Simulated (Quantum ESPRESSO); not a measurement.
# KF (Carobbiite): deformation potentials from strained cells

Aim: how do the band edges of KF (Carobbiite) move and split under small strains?

Calculated with Quantum ESPRESSO 7.5; DFT PBEsol, scalar-relativistic, plane waves, PseudoDojo norm-conserving pseudopotentials.

### 1. The starting structure

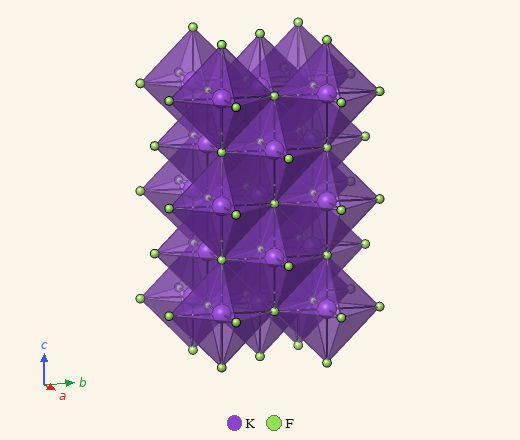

Start, viewed slightly off an axis; potassium purple, fluorine green. 1×1×2 cells are drawn. This picture shows the conventional cell, with its axes. Some periodic images of atoms are drawn too.

### 2. Ground state

The self-consistent density of the unstrained cell, on which its band runs build.

File scf.in:

```
 &control
    calculation='scf',
    prefix='x',
    outdir='./tmp',
    pseudo_dir='./pseudo',
    tprnfor=.true.,
    tstress=.true.,
 /
 &system
    ibrav=0,
    nat=2,
    ntyp=2,
    ecutwfc=84.0,
    occupations='fixed',
    nbnd=10,
 /
 &electrons
    conv_thr=1.0d-12,
    mixing_beta=0.7,
    electron_maxstep=100,
 /
ATOMIC_SPECIES
 K      39.0983  K.upf
 F      18.9984  F.upf
CELL_PARAMETERS angstrom
     0.000000000    2.671850000    2.671850000
     2.671850000    0.000000000    2.671850000
     2.671850000    2.671850000    0.000000000
ATOMIC_POSITIONS crystal
 K      0.000000000   0.000000000   0.000000000
 F      0.500000000   0.500000000   0.500000000
K_POINTS automatic
 8 8 8 0 0 0
```

On the command line:

```sh
$ OMP_NUM_THREADS=1 mpirun -n 8 pw.x -nk 8 -in scf.in > scf.out
```

Log:

```text
Program PWSCF v.7.5

     This program is part of the open-source Quantum ESPRESSO suite
     for quantum simulation of materials; please cite
         "P. Giannozzi et al., J. Phys.:Condens. Matter 21 395502 (2009);
         "P. Giannozzi et al., J. Phys.:Condens. Matter 29 465901 (2017);
         "P. Giannozzi et al., J. Chem. Phys. 152 154105 (2020);
     in publications or presentations arising from this work. More details at

     Message from routine setup:
[...]
Total force =     0.000000     Total SCF correction =     0.000000

     Computing stress (Cartesian axis) and pressure

          total   stress  (Ry/bohr**3)                   (kbar)     P=       -7.43
  -0.00005052   0.00000000   0.00000000           -7.43        0.00        0.00
   0.00000000  -0.00005052   0.00000000            0.00       -7.43        0.00
   0.00000000   0.00000000  -0.00005052            0.00        0.00       -7.43

     Writing all to output data dir ./tmp/x.save/ :
     XML data file, charge density, pseudopotentials, collected wavefunctions

   JOB DONE.
[key lines of the parts left out:]
!    total energy              =    -109.34016598 Ry
convergence has been achieved in  12 iterations
```

The job ended after 5.8 s (8 MPI ranks of Intel Xeon Platinum 8259CL at 2.50GHz (Skylake/Cascade Lake), shared host; peak memory 0.08 GiB).

This step gave:

```yaml
free_energy: -1487.6487 eV
energy_per_atom: -743.8244 eV
volume_per_atom: 19.07 Å³
pressure: -0.743 GPa
gap_on_the_ground_state_mesh: 6.062 eV
```

At this level the gap is 6.06 eV on the k-mesh of the self-consistent run, which can miss the band edges.

### 3. Curvature at the band edges

The curvature is taken from levels at small steps around each extremum, in 13 directions and at two step lengths.

File bands.in:

```
 &control
  verbosity = 'high'
    calculation='bands',
    prefix='x',
    outdir='./tmp',
    pseudo_dir='./pseudo',
 /
 &system
  nbnd = 16
    ibrav=0,
    nat=2,
    ntyp=2,
    ecutwfc=84.0,
    occupations='fixed',
 /
 &electrons
  diago_full_acc = .true.
  diago_thr_init = 1.0d-9
    conv_thr=1.0d-12,
    mixing_beta=0.7,
    electron_maxstep=100,
 /
ATOMIC_SPECIES
 K      39.0983  K.upf
 F      18.9984  F.upf
CELL_PARAMETERS angstrom
     0.000000000    2.671850000    2.671850000
     2.671850000    0.000000000    2.671850000
     2.671850000    2.671850000    0.000000000
ATOMIC_POSITIONS crystal
 K      0.000000000   0.000000000   0.000000000
 F      0.500000000   0.500000000   0.500000000
K_POINTS crystal
 159
   0.000000000  0.000000000  0.000000000 1
   0.000000000  0.003401905  0.003401905 1
   0.003401905  0.000000000  0.003401905 1
   0.003401905  0.003401905  0.000000000 1
   0.002405510  0.002405510  0.004811020 1
  -0.002405510  0.002405510  0.000000000 1
   0.002405510  0.004811020  0.002405510 1
  -0.002405510  0.000000000  0.002405510 1
      [... 151 more points cut here ...]
```

On the command line:

```sh
$ OMP_NUM_THREADS=1 mpirun -n 8 pw.x -nk 8 -in bands.in > bands.out
```

Log:

```text
[banner, memory and clock lines left out]
Program PWSCF v.7.5

     Atomic positions and unit cell read from directory:
     ./tmp/x.save/

     Message from routine setup:
     using ibrav=0 with symmetry is DISCOURAGED, use correct ibrav instead

     G-vector sticks info

     bravais-lattice index     =            0
     lattice parameter (alat)  =       7.1405  a.u.
     unit-cell volume          =     257.4322 (a.u.)^3
     number of atoms/cell      =            2
     number of atomic types    =            2
     number of electrons       =        16.00
[...]
k = 0.0048-0.0000 0.0000 (  3383 PWs)   bands (ev):

   -24.5111 -17.0410  -7.8233  -7.8233  -7.8233   1.4350   1.4352   1.4352
[...]
k =-0.0000 0.0048 0.0000 (  3383 PWs)   bands (ev):

[...]
k =-0.0000-0.0000 0.0048 (  3383 PWs)   bands (ev):

[...]
[... levels at further points cut ...]
          k =-0.6793-0.0278-0.0278 (  3332 PWs)   bands (ev):

   -24.3923 -17.0603  -8.3910  -8.0402  -8.0376   1.2219   1.3712   1.3757
     9.5951  11.6864  13.0708  14.9369  15.5268  15.5951  17.1472  18.8204

     XML data file, pseudopotentials, collected wavefunctions
```

Elapsed: 31 s, on 8 MPI ranks; peak memory 0.08 GiB; 4 min of CPU time.

This step gave:

```yaml
gap: 6.062 eV
least_direct_gap_at_the_extrema: 6.062 eV
```

Principal masses from central differences at 0.008 and 0.03 1/Å; none where several bands meet, where no mass tensor could be fitted or where the gap at the point is too small for a parabola; 0.04 and 0.08 1/Å away from Γ, extrapolated to zero step, since the plane-wave count jumps with k. Band extrema:

| band | point | k1 | k2 | k3 | valleys in the zone | degeneracy | E - E_VBM (eV) | direct gap there (eV) | m1 (m_e) | m2 (m_e) | m3 (m_e) | DOS mass of one valley (m_e) | conductivity mass (m_e) | non-parabolicity (1/eV) |
| --- | --- | --- | --- | --- | --- | --- | --- | --- | --- | --- | --- | --- | --- | --- |
| conduction | Γ | 0 | 0 | 0 | 1 | 1 | 6.062 | 6.062 | 0.541 | 0.541 | 0.541 | 0.541 | 0.541 | - |
| valence | Γ | 0 | 0 | 0 | 1 | 3 | 0 | 6.062 | - | - | - | - | - | - |
| valence | X | 0 | -0.5 | -0.5 | 3 | 2 | -0.0551 | 8.187 | - | - | - | - | - | - |

The refined gap is 6.062 eV, within a few meV of the value on the ground-state mesh. The valence top is threefold here, which spin–orbit coupling would split.

### 4. Ground state of the strained cell: uniform, +1 %

Uniform scaling of the cell gives the volume potentials and the stiffness against it.

The cell differs from the one that the last finished run ended in (a 3.779 → 3.816 Å, b 3.779 → 3.816 Å, c 3.779 → 3.816 Å).

scf.in: that of step 2 with these lines changed.

```diff
@@ -17,3 +17,3 @@
  &electrons
-    conv_thr=1.0d-12,
+    conv_thr=1.0d-10,
     mixing_beta=0.7,
@@ -25,5 +25,5 @@
 CELL_PARAMETERS angstrom
-     0.000000000    2.671850000    2.671850000
-     2.671850000    0.000000000    2.671850000
-     2.671850000    2.671850000    0.000000000
+     0.000000000    2.698568500    2.698568500
+     2.698568500    0.000000000    2.698568500
+     2.698568500    2.698568500    0.000000000
 ATOMIC_POSITIONS crystal
@@ -32,2 +32,2 @@
 K_POINTS automatic
- 8 8 8 0 0 0
+ 6 6 6 0 0 0
```

On the command line:

```sh
$ OMP_NUM_THREADS=1 mpirun -n 8 pw.x -nk 8 -in scf.in > scf.out
```

Log:

```text
[banner, memory and clock lines left out]
Program PWSCF v.7.5

     Message from routine setup:
     using ibrav=0 with symmetry is DISCOURAGED, use correct ibrav instead

     G-vector sticks info

     bravais-lattice index     =            0
     lattice parameter (alat)  =       7.2119  a.u.
     unit-cell volume          =     265.2326 (a.u.)^3
     number of atoms/cell      =            2
     number of atomic types    =            2
     number of electrons       =        16.00
[...]
atom    2 type  2   force =     0.00000000   -0.00000000   -0.00000000

     Total force =     0.000000     Total SCF correction =     0.000000

     Computing stress (Cartesian axis) and pressure

          total   stress  (Ry/bohr**3)                   (kbar)     P=      -15.61
  -0.00010612   0.00000000   0.00000000          -15.61        0.00        0.00
   0.00000000  -0.00010612   0.00000000            0.00      -15.61        0.00
   0.00000000   0.00000000  -0.00010612            0.00        0.00      -15.61

     XML data file, charge density, pseudopotentials, collected wavefunctions
[key lines of the parts left out:]
!    total energy              =    -109.33955264 Ry
convergence has been achieved in  10 iterations
```

It took 9 s on 8 MPI ranks; peak memory 0.39 GiB.

The run ends at a pressure of -1.56 GPa.

### 5. Strained cell: uniform, +1 %

The levels at the band extrema in this cell.

File bands.in:

```
 &control
  verbosity = 'high'
    calculation='bands',
    prefix='x',
    outdir='./tmp',
    pseudo_dir='./pseudo',
 /
 &system
  nbnd = 16
    ibrav=0,
    nat=2,
    ntyp=2,
    ecutwfc=84.0,
    occupations='fixed',
 /
 &electrons
  diago_full_acc = .true.
  diago_thr_init = 1.0d-9
    conv_thr=1.0d-10,
    mixing_beta=0.7,
    electron_maxstep=100,
 /
ATOMIC_SPECIES
 K      39.0983  K.upf
 F      18.9984  F.upf
CELL_PARAMETERS angstrom
     0.000000000    2.698568500    2.698568500
     2.698568500    0.000000000    2.698568500
     2.698568500    2.698568500    0.000000000
ATOMIC_POSITIONS crystal
 K      0.000000000   0.000000000   0.000000000
 F      0.500000000   0.500000000   0.500000000
K_POINTS crystal
 2
   0.000000000  0.000000000  0.000000000 1
   0.000000000  0.000000000  0.000000000 1
```

On the command line:

```sh
$ OMP_NUM_THREADS=1 mpirun -n 8 pw.x -nk 8 -in bands.in > bands.out
```

Log:

```text
[banner, memory and clock lines left out]
Program PWSCF v.7.5

     Atomic positions and unit cell read from directory:
     ./tmp/x.save/

     Message from routine setup:
     using ibrav=0 with symmetry is DISCOURAGED, use correct ibrav instead

     Message from routine divide_et_impera:
     suboptimal parallelization: some nodes have no k-points

     G-vector sticks info

     bravais-lattice index     =            0
     lattice parameter (alat)  =       7.2119  a.u.
     unit-cell volume          =     265.2326 (a.u.)^3
     number of atoms/cell      =            2
[...]
Band Structure Calculation
     Davidson diagonalization with overlap

     Computing kpt #:     1  of     1 on this pool

     ethr =  1.00E-09,  avg # of iterations = 33.0

     End of band structure calculation

          k = 0.0000 0.0000 0.0000 (  3479 PWs)   bands (ev):

   -24.7985 -17.2282  -8.1316  -8.1316  -8.1316   1.2339   1.2339   1.2339
     7.1501  11.8027  11.8027  11.8027  13.3924  13.3924  17.7283  24.9719

          k = 0.0000 0.0000 0.0000 (  3479 PWs)   bands (ev):

   -24.7985 -17.2282  -8.1316  -8.1316  -8.1316   1.2339   1.2339   1.2339
     7.1501  11.8027  11.8027  11.8027  13.3924  13.3924  17.7283  24.9719

     XML data file, pseudopotentials, collected wavefunctions
```

It took 3.6 s on 8 MPI ranks; peak memory 0.39 GiB.

From the highest filled level of the list; bands 1 to 8 are filled. Levels at the listed points:

```csv
k1,k2,k3,band 6 (eV),band 7 (eV),band 8 (eV),band 9 (eV),band 10 (eV),band 11 (eV)
0,0,0,0,0,0,5.916,10.57,10.57
0,0,0,0,0,0,5.916,10.57,10.57
```

### 6. Ground state of the strained cell: uniform, -1 %

The same strain reversed: the difference of the two runs gives the linear term.

The cell differs from the one that the last finished run ended in (a 3.816 → 3.741 Å, b 3.816 → 3.741 Å, c 3.816 → 3.741 Å).

scf.in: that of step 4 with these lines changed.

```diff
@@ -25,5 +25,5 @@
 CELL_PARAMETERS angstrom
-     0.000000000    2.698568500    2.698568500
-     2.698568500    0.000000000    2.698568500
-     2.698568500    2.698568500    0.000000000
+     0.000000000    2.645131500    2.645131500
+     2.645131500    0.000000000    2.645131500
+     2.645131500    2.645131500    0.000000000
 ATOMIC_POSITIONS crystal
```

On the command line:

```sh
$ OMP_NUM_THREADS=1 mpirun -n 8 pw.x -nk 8 -in scf.in > scf.out
```

Log:

```text
[banner, memory and clock lines left out]
Program PWSCF v.7.5

     Message from routine setup:
     using ibrav=0 with symmetry is DISCOURAGED, use correct ibrav instead

     G-vector sticks info

     bravais-lattice index     =            0
     lattice parameter (alat)  =       7.0691  a.u.
     unit-cell volume          =     249.7862 (a.u.)^3
     number of atoms/cell      =            2
     number of atomic types    =            2
     number of electrons       =        16.00
[...]
atom    2 type  2   force =     0.00000000   -0.00000000    0.00000000

     Total force =     0.000000     Total SCF correction =     0.000000

     Computing stress (Cartesian axis) and pressure

          total   stress  (Ry/bohr**3)                   (kbar)     P=        2.20
   0.00001492   0.00000000   0.00000000            2.20        0.00        0.00
   0.00000000   0.00001492   0.00000000            0.00        2.20        0.00
   0.00000000   0.00000000   0.00001492            0.00        0.00        2.20

     XML data file, charge density, pseudopotentials, collected wavefunctions
[key lines of the parts left out:]
!    total energy              =    -109.34030517 Ry
convergence has been achieved in  11 iterations
```

It took 6.3 s on 8 MPI ranks; peak memory 0.39 GiB; 44 s of CPU time.

The run ends at a pressure of 0.22 GPa.

### 7. Strained cell: uniform, -1 %

bands.in: that of step 5 with these lines changed.

```diff
@@ -26,5 +26,5 @@
 CELL_PARAMETERS angstrom
-     0.000000000    2.698568500    2.698568500
-     2.698568500    0.000000000    2.698568500
-     2.698568500    2.698568500    0.000000000
+     0.000000000    2.645131500    2.645131500
+     2.645131500    0.000000000    2.645131500
+     2.645131500    2.645131500    0.000000000
 ATOMIC_POSITIONS crystal
```

On the command line:

```sh
$ OMP_NUM_THREADS=1 mpirun -n 8 pw.x -nk 8 -in bands.in > bands.out
```

Log:

```text
[banner, memory and clock lines left out]
Program PWSCF v.7.5

     Atomic positions and unit cell read from directory:
     ./tmp/x.save/

     Message from routine setup:
     using ibrav=0 with symmetry is DISCOURAGED, use correct ibrav instead

     Message from routine divide_et_impera:
     suboptimal parallelization: some nodes have no k-points

     G-vector sticks info

     bravais-lattice index     =            0
     lattice parameter (alat)  =       7.0691  a.u.
     unit-cell volume          =     249.7862 (a.u.)^3
     number of atoms/cell      =            2
[...]
Band Structure Calculation
     Davidson diagonalization with overlap

     Computing kpt #:     1  of     1 on this pool

     ethr =  1.00E-09,  avg # of iterations = 36.0

     End of band structure calculation

          k = 0.0000 0.0000 0.0000 (  3287 PWs)   bands (ev):

   -24.2159 -16.8430  -7.5043  -7.5043  -7.5043   1.6473   1.6473   1.6473
     7.8627  12.3775  12.3775  12.3775  14.0496  14.0496  18.5090  26.2666

          k = 0.0000 0.0000 0.0000 (  3287 PWs)   bands (ev):

   -24.2159 -16.8430  -7.5043  -7.5043  -7.5043   1.6473   1.6473   1.6473
     7.8627  12.3775  12.3775  12.3775  14.0496  14.0496  18.5090  26.2666

     XML data file, pseudopotentials, collected wavefunctions
```

The job ended after 3.6 s (8 MPI ranks; peak memory 0.39 GiB; 21 s of CPU time).

From the highest filled level of the list; bands 1 to 8 are filled. Levels at the listed points:

| k1 | k2 | k3 | band 6 (eV) | band 7 (eV) | band 8 (eV) | band 9 (eV) | band 10 (eV) | band 11 (eV) |
| --- | --- | --- | --- | --- | --- | --- | --- | --- |
| 0 | 0 | 0 | 0 | 0 | 0 | 6.215 | 10.73 | 10.73 |
| 0 | 0 | 0 | 0 | 0 | 0 | 6.215 | 10.73 | 10.73 |

### 8. Ground state of the strained cell: along z, +1 %

A stretch along z lowers the symmetry: it can split degenerate edges and shift valleys on the z axis against those on x and y.

The cell differs from the one that the last finished run ended in (a 3.741 → 3.798 Å, b 3.741 → 3.798 Å, c 3.741 → 3.779 Å, γ 60.0 → 59.7°).

scf.in: that of step 6 with these lines changed.

```diff
@@ -25,5 +25,5 @@
 CELL_PARAMETERS angstrom
-     0.000000000    2.645131500    2.645131500
-     2.645131500    0.000000000    2.645131500
-     2.645131500    2.645131500    0.000000000
+     0.000000000    2.671850000    2.698568500
+     2.671850000    0.000000000    2.698568500
+     2.671850000    2.671850000    0.000000000
 ATOMIC_POSITIONS crystal
```

On the command line:

```sh
$ OMP_NUM_THREADS=1 mpirun -n 8 pw.x -nk 8 -in scf.in > scf.out
```

Log:

```text
[banner, memory and clock lines left out]
Program PWSCF v.7.5

     Message from routine setup:
     using ibrav=0 with symmetry is DISCOURAGED, use correct ibrav instead

     G-vector sticks info

     bravais-lattice index     =            0
     lattice parameter (alat)  =       7.1762  a.u.
     unit-cell volume          =     260.0065 (a.u.)^3
     number of atoms/cell      =            2
     number of atomic types    =            2
     number of electrons       =        16.00
[...]
atom    2 type  2   force =     0.00000000    0.00000000    0.00000000

     Total force =     0.000000     Total SCF correction =     0.000000

     Computing stress (Cartesian axis) and pressure

          total   stress  (Ry/bohr**3)                   (kbar)     P=      -10.22
  -0.00005957   0.00000000  -0.00000000           -8.76        0.00       -0.00
   0.00000000  -0.00005957   0.00000000            0.00       -8.76        0.00
   0.00000000  -0.00000000  -0.00008924            0.00       -0.00      -13.13

     XML data file, charge density, pseudopotentials, collected wavefunctions
[key lines of the parts left out:]
!    total energy              =    -109.33998625 Ry
convergence has been achieved in  11 iterations
```

The job ended after 11 s (8 MPI ranks; peak memory 0.39 GiB).

The run ends at a pressure of -1.02 GPa.

### 9. Strained cell: along z, +1 %

bands.in: that of step 7 with these lines changed.

```diff
@@ -26,5 +26,5 @@
 CELL_PARAMETERS angstrom
-     0.000000000    2.645131500    2.645131500
-     2.645131500    0.000000000    2.645131500
-     2.645131500    2.645131500    0.000000000
+     0.000000000    2.671850000    2.698568500
+     2.671850000    0.000000000    2.698568500
+     2.671850000    2.671850000    0.000000000
 ATOMIC_POSITIONS crystal
```

On the command line:

```sh
$ OMP_NUM_THREADS=1 mpirun -n 8 pw.x -nk 8 -in bands.in > bands.out
```

Log:

```text
[banner, memory and clock lines left out]
Program PWSCF v.7.5

     Atomic positions and unit cell read from directory:
     ./tmp/x.save/

     Message from routine setup:
     using ibrav=0 with symmetry is DISCOURAGED, use correct ibrav instead

     Message from routine divide_et_impera:
     suboptimal parallelization: some nodes have no k-points

     G-vector sticks info

     bravais-lattice index     =            0
     lattice parameter (alat)  =       7.1762  a.u.
     unit-cell volume          =     260.0065 (a.u.)^3
     number of atoms/cell      =            2
[...]
Band Structure Calculation
     Davidson diagonalization with overlap

     Computing kpt #:     1  of     1 on this pool

     ethr =  1.00E-09,  avg # of iterations = 56.0

     End of band structure calculation

          k = 0.0000 0.0000 0.0000 (  3415 PWs)   bands (ev):

   -24.6072 -17.1044  -7.9282  -7.9259  -7.9259   1.3580   1.3718   1.3718
     7.3797  11.9516  12.0106  12.0106  13.5614  13.6538  17.9845  25.2541

          k = 0.0000 0.0000 0.0000 (  3415 PWs)   bands (ev):

   -24.6072 -17.1044  -7.9282  -7.9259  -7.9259   1.3580   1.3718   1.3718
     7.3797  11.9516  12.0106  12.0106  13.5614  13.6538  17.9845  25.2541

     XML data file, pseudopotentials, collected wavefunctions
```

Elapsed: 3.8 s, on 8 MPI ranks; peak memory 0.39 GiB; 20 s of CPU time.

From the highest filled level of the list; bands 1 to 8 are filled. Levels at the listed points:

| k1 | k2 | k3 | band 6 (eV) | band 7 (eV) | band 8 (eV) | band 9 (eV) | band 10 (eV) | band 11 (eV) |
| --- | --- | --- | --- | --- | --- | --- | --- | --- |
| 0 | 0 | 0 | -0.0138 | 0 | 0 | 6.008 | 10.58 | 10.64 |
| 0 | 0 | 0 | -0.0138 | 0 | 0 | 6.008 | 10.58 | 10.64 |

[end of part 1 of 2]

[Launcher and loader lines and one remark on files are left out of these logs.]

[Logs are printed without paths, hosts, clocks, repeated set-up lines and the standing remarks that a program may print on its own settings, such as how far it seeks lower states.]

[Hosts, paths, dates, database ids (printed as entryN), source tags and the programs' standing remarks are cut or masked in the printed files.]
